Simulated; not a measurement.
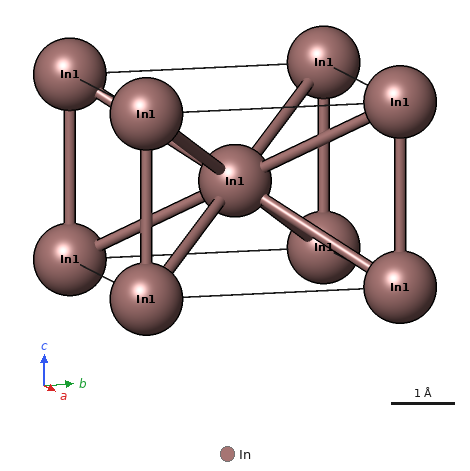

Figure 1. The structure (ball-and-stick view of the cell 2 times as large as that of the calculation, set on its symmetry axes, seen slightly off an axis; atoms are numbered from 1 in the order of the input). Near neighbours in the crystal (not all of them lie inside the picture): In has 10 In at 2.99 to 3.34 Å.

**In: single-point calculation**

System: In (1 atom in the cell).
Method: DFT r2SCAN, scalar-relativistic, plane waves, PAW, no spin polarisation.

The structure derives from a Materials Project entry. It belongs to a series of runs on one base structure; here: ratio of the length along z to the lengths across it x 0.707, volume and fractional coordinates fixed. Figures and captions count atoms from 1; the log counts them from 0 in places.

### The input
```yaml
crystal:
  lattice:
    - [-2.1131695131, 2.1131695131, 1.4940108458]
    - [2.1131695131, -2.1131695131, 1.4940108458]
    - [2.1131695131, 2.1131695131, -1.4940108458]
  atoms:
    - { symbol: In, position: [0.0, 0.0, 0.0] }
basis:
  ecutwfc: 500
kpoints:
  mp_grid: { grid: [20, 20, 20] }
hamiltonian:
  xc: r2scan
scf:
  occupations: { method: fermi_dirac, width: 0.4 }
output:
  forces: true
  stress: true
  eigenvalues: true
```

Command:
```bash
dft run input.yaml --threads 1 --pin off --max-ram 1536MiB --backend cpu --events-out ev --progress --plain --runs-dir out
```

### Output
```
band count auto-derived: 12 (N_el = 13.0; filled up to band 7; 11 by the electrons, moments and atoms)
Engine: dft, aarch64-unknown-linux-gnu
Pseudopotentials: kind: paw
Pseudopotential: In, paw, valence charge 13, recommended cutoff 500 eV (meta_gga), In.paw
Functional definition: r2SCAN
  parameter k0 = 0.174
  parameter k1 = 0.065
  parameter a1 = 4.9479
  exchange = r2scan_x(k0 = k0, k1 = k1, a1 = a1)
  correlation = r2scan_c
Crystal: 1 atoms, lattice volume = 26.686 Å³
Basis set: ecut = 500 eV, 693 PW (Γ), exchange–correlation on 100×100×100 points (64 copies of the dense FFT grid, shifted against one another)
Bands: 12, of which v1, the nominal top of the filled ones, is band 7 counted from 1 (6 counted from 0)
Symmetry: 16 space group operations
Space group: I4/mmm (ITA 139), of the structure as read, at distance tolerance 3.0e-5 Å
k-points: 641 of 8000
Non-local potential: In, projectors of the file, l = 0: 2, l = 1: 2, l = 2: 2, l = 3: 2
PAW form: soft (Blöchl's): semilocal exchange-correlation on the pseudo side does not see the compensation charge
PAW frozen core: In, regenerated for the run's functional (the file was generated under x = pbe(κ = 0.804, μ = 0.2195149727645171), c = pbe(β = 0.06672455060314922))
PAW one-centre angular grid: In, 590 points (default); XC on 289 of its mesh's 2783 points in the sphere
Initial density: superposition of atomic densities (neutral atoms: chi_scale 0, normalization atom), corrected by the library's trained network
Initial wavefunctions: pseudopotential atomic-orbital guess
Functional: x = r2scan, c = r2scan; τ floored in thin density (d = 2e-4 eV/Å³)
SCF iter   1: F=—  HF=-5611.894342 eV  |F-HF|=—  |Δ(HF+E_count)|=         —  Δρ=7.93e-3  dr2=9.33e-3  dr2_τ=1.66e-3  ethr=1.77e-3  ⟨swp⟩=5.0  Hψ=40155  notcnv=0
preconditioner: auto → none  [metal: Δε(μ)=0.018 eV  Ē_g=22.298 eV  σ=0.400 eV  W_gap=0.01  n_scr=4 (ndim 8)  ℏωp=25.9 eV  f_vac=0.000  D(μ)=0.46/eV (n_scr^D=0)  sad-step TF]
SCF iter   2: F=—  HF=-5611.898881 eV  |F-HF|=—  |Δ(HF+E_count)|=   4.54e-3  Δρ=3.65e-3  dr2=2.23e-3  dr2_τ=7.38e-5  ethr=7.18e-5  ⟨swp⟩=2.7  Hψ=16979  notcnv=0
SCF iter   3: F=—  HF=-5611.898836 eV  |F-HF|=—  |Δ(HF+E_count)|=   4.45e-5  Δρ=3.32e-4  dr2=1.89e-5  dr2_τ=1.89e-6  ethr=1.72e-5  ⟨swp⟩=2.9  Hψ=11895  notcnv=0
SCF iter   4: F=—  HF=-5611.898861 eV  |F-HF|=—  |Δ(HF+E_count)|=   2.52e-5  Δρ=8.43e-5  dr2=1.70e-6  dr2_τ=5.83e-8  ethr=1.45e-7  ⟨swp⟩=2.7  Hψ=12708  notcnv=0
iter 5 did not close the SCF: its close was put off for the readings that it lacked (scf_convergence_deferred on its scf_iter line)
SCF iter   5: F=-5611.898863 eV  HF=-5611.898863 eV  |F-HF|=9.75e-8  |Δ(HF+E_count)|=   1.40e-6  Δρ=1.97e-5  dr2=6.22e-8  dr2_τ=2.64e-9  ethr=1.31e-8  ⟨swp⟩=2.3  Hψ=11588  notcnv=0
SCF iter   6: F=-5611.898863 eV  HF=-5611.898863 eV  |F-HF|=7.97e-10  |Δ(HF+E_count)|=   1.24e-7  Δρ=3.56e-6  dr2=2.98e-9  dr2_τ=2.09e-11  ethr=4.79e-10  ⟨swp⟩=3.7  Hψ=34505  notcnv=0
SCF 1 converged in 6 iterations: F = -5611.898863 eV  dr2 = 2.98e-9
  greatest PAW one-centre occupation: 0.982 electrons in one spin orbital (limit 2), on the In atom at site 0 (counted from 0), in its partial waves of l = 2
SCF converged after 6 iterations
Free energy (F): -5611.898863 eV
Harris-Foulkes:  -5611.898863 eV  (|F-HF|=7.97e-10)
Internal energy: -5611.658878 eV  (E = F + TS)
E sigma→0 (E₀):  -5611.778870 eV
Entropy (-TS):   -0.239985 eV (-239.985 meV/atom)
Fermi energy:    9.933715 eV
--- Per-component energies (eV) ---
  E_band       = -34.877593
  E_kinetic    = 241.626207
  E_local      = -1106.221309  (includes V_loc(G=0)·N_el)
  E_nonlocal   = 366.584051
  E_hartree    = 435.781828
  E_xc         = -201.514713
  E_vxc        = -107.618849  (∫ρ·V_xc dr)
  E_paw        = -4181.665482  (= ΣΔE_a)
  E_vpaw       = -308.446622  (= ΣTr[D̂ρ^β])
  E_aug_tail   = 0.000008  (compensation charges beyond the density's cutoff)
  E_vtau       = 7.637142  (kinetic-family band-sum trace: ∫τ·v_τ [+ j·A + Jᵃ·Aᵃ] dr)
  E_ewald      = -1167.215012
  E_core_change = 0.965546  (= ΣΔE_core)
  E_smearing   = -0.239985  (= −TS)
  E_closure    = 0.000000  (closes the sum)
  Σ components = -5611.898863   (vs F -5611.898863, Δ=0.00e0)
--- Forces (eV/Å), atoms counted from 1 ---
  atom   1  In    -0.00000000    -0.00000000    -0.00000000
  max |Σ_I F_I| component: 2.16e-32 eV/Å
--- Stress (GPa, compression-positive) ---
        0.030148       0.000000       0.000000
        0.000000       0.030148       0.000000
        0.000000       0.000000       4.079000
  P = ⅓ Tr σ = 1.3798 GPa (13.798 kbar)
--- Band table (eV; the first three rows and the last of 641) ---
  k-point 0: bands = ["-5.5765", "-5.5404", "-5.1853", "-5.1853", "-5.1004", "-0.0182", "17.7841", "17.7841", "20.9252", "22.2329", "25.5869", "26.1822"]
  k-point 1: bands = ["-5.5785", "-5.5349", "-5.1861", "-5.1801", "-5.1034", "0.0290", "17.0770", "17.8365", "21.2692", "22.6748", "25.3503", "26.0456"]
  k-point 2: bands = ["-5.5844", "-5.5191", "-5.1884", "-5.1650", "-5.1119", "0.1709", "15.7008", "17.9925", "21.5616", "23.9934", "24.7902", "25.7006"]
  k-point 640: bands = ["-5.7696", "-5.4752", "-4.9878", "-4.9878", "-4.9797", "8.3496", "9.0443", "9.0443", "14.0269", "17.8088", "21.4711", "32.4116"]
```

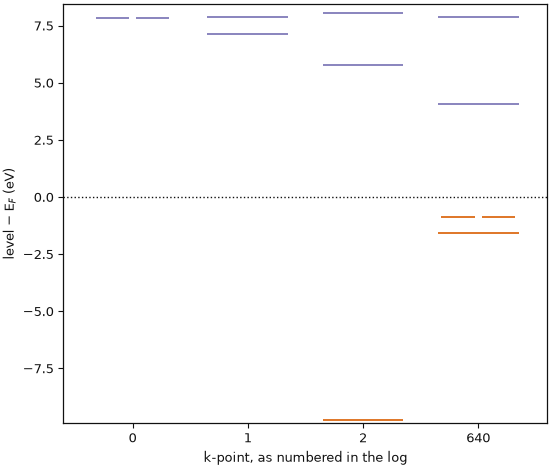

Figure 2. Kohn–Sham levels near the Fermi level (dotted) at the few k-points that the log prints; levels within 0.02 eV of each other stand side by side. The system is metallic on the full mesh.

### Key numbers

```tsv
quantity	value
outcome	converged
space group (tolerance 0.01 Å)	I4/mmm (139)
electrons treated	13
free energy	−5611.8989 eV
Fermi energy	9.934 eV
gap on the k-point mesh	none (metallic)
pressure	1.38 GPa
largest force (length of the vector)	under 0.001 eV/Å
hardware	1 thread of Arm Neoverse N1, 90 GiB of memory available, shared host
wall time	44 s
peak memory	0.63 GiB
```
